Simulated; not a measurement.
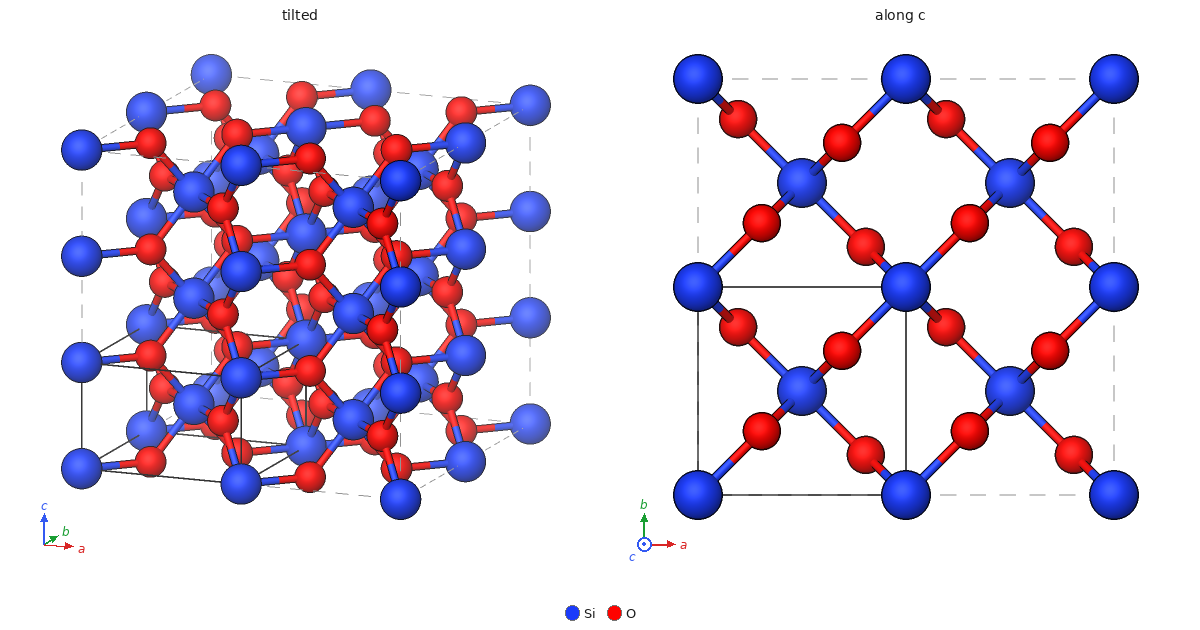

Crystal structure, ball-and-stick style, seen slightly off an axis and along the c axis. 2×2×3 cells are drawn; the solid outline is the conventional unit cell.

Caption:

- The structure is one of SiO2.
- The lattice is primitive tetragonal and the space group P4_2/mnm (No. 136).
- Prototype: rutile.
- Atoms per cell: 6 (2 Si, 4 O).
- Si is coordinated by six O in a distorted octahedral arrangement. The neighbours of O are three Si.
- The bonds build a three-dimensional framework.

The model was built from a structure as deposited in the Crystallography Open Database. Earlier steps of the study may have refined or changed the cell and positions. The program was used for an electronic-structure calculation on it.

The run behind this (6 atoms in its input, 2 SCF iterations) took 29 s of wall time on one thread of AMD EPYC (Zen 3), with a peak memory of 0.32 GiB. The host was shared, and the program was a development build.
